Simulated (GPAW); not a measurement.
# Bands of BaO₂ along high-symmetry lines

BaO₂, orthorhombic, space group Cmmm (No. 65); a = 3.875 Å, b = 7.921 Å and c = 3.664 Å. These bands were computed with LDA in GPAW (a plane-wave cutoff of 600 eV). Dots are the computed points. Zero is the top of the valence band.

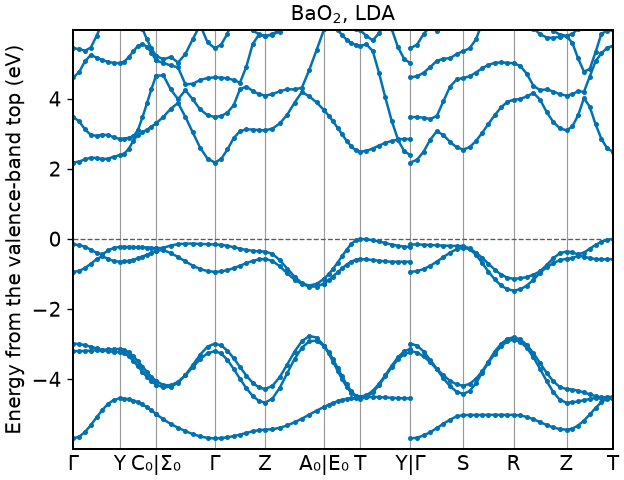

On the lines shown, the highest filled state is at T, the lowest empty one at Γ. The gap between them is 2.18 eV and indirect; the smallest vertical gap is 2.34 eV, at Γ. The top valence bands (2 of them) reach down to −1.5 eV. A gap of 1.3 eV parts them from the next set. LDA as a rule gives too small a gap, so the measured one is probably larger. Spin–orbit coupling isn't included. Whether BaO₂ takes this structure at room conditions isn't tested here.

```
point  highest filled (eV)  lowest empty (eV)  difference (eV)
    Γ                −0.16               2.18             2.34
    Y                −0.22               2.39             2.62
   C₀                −0.27               3.30             3.57
   Σ₀                −0.27               3.30             3.57
    Z                −0.36               3.10             3.46
   A₀                −1.14               3.68             4.81
   E₀                −1.14               3.68             4.81
    T                 0.00               2.49             2.49
    S                −0.20               2.55             2.75
```

Measured cost of this study's runs, whether or not they are used above (GPAW, LDA, BaO2, 3 atoms, cutoff 600 eV), all on 4 MPI ranks of Arm Neoverse N1, shared host:

| run | k-mesh | wall time |
| --- | --- | --- |
| SCF | 8×8×6 | 29 s |
| bands | – | 23 s |

Each time is that of one step. Some steps read the files of earlier runs, which need not all be listed here.
